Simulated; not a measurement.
# A sum rule for BaS

BaS in the cubic space group Fm3̄m, with a = 6.388 Å. The program computed the response with PBE, for independent particles, on a mesh of 10 × 10 × 10 k-points, with Gaussian lines of 0.25 eV full width.

All transitions between bands add to the electrons' share of the dielectric constant, ε∞, each weighted by the inverse of its energy.

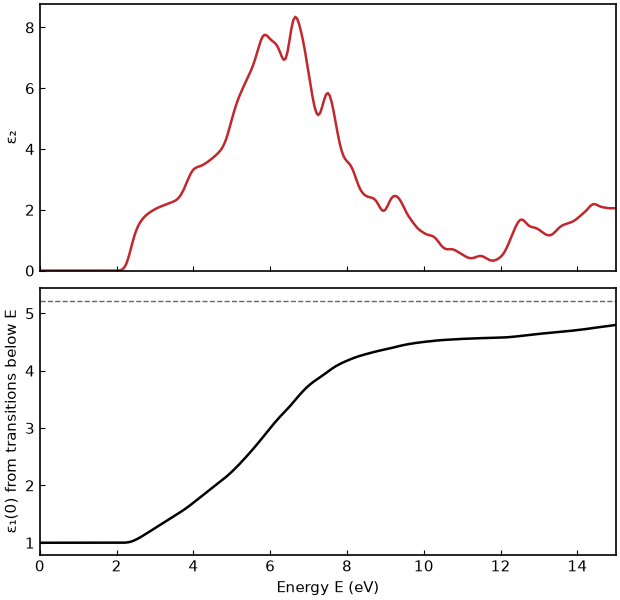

The lower curve adds up the transitions by ε₁(0) = 1 + (2/π) ∫ ε₂(E)/E dE, from zero to the energy on the axis. The dashed line marks where the run's own curve of ε₁ starts, 5.22. Half of what exceeds 1 is reached at 6.1 eV; transitions above 8 eV add 1.05. The integral ends at 4.80; the missing 0.43 belongs to transitions beyond the plot. Weighted with E instead of 1/E, the same integral counts electrons: up to 15 eV it comes to 8.2 electrons for each BaS.

Local fields, left out here, as a rule lower ε∞. Excitons are missing, so measured absorption is stronger near its onset. PBE as a rule gives too small a gap, and with it too large a dielectric constant.

Measured cost: 5.8 s on 4 threads of Arm Neoverse V2, shared host (SCF and optical response, PBE, BaS, 2 atoms, k-mesh 6×6×6, cutoff 420 eV, dense mesh 10×10×10).
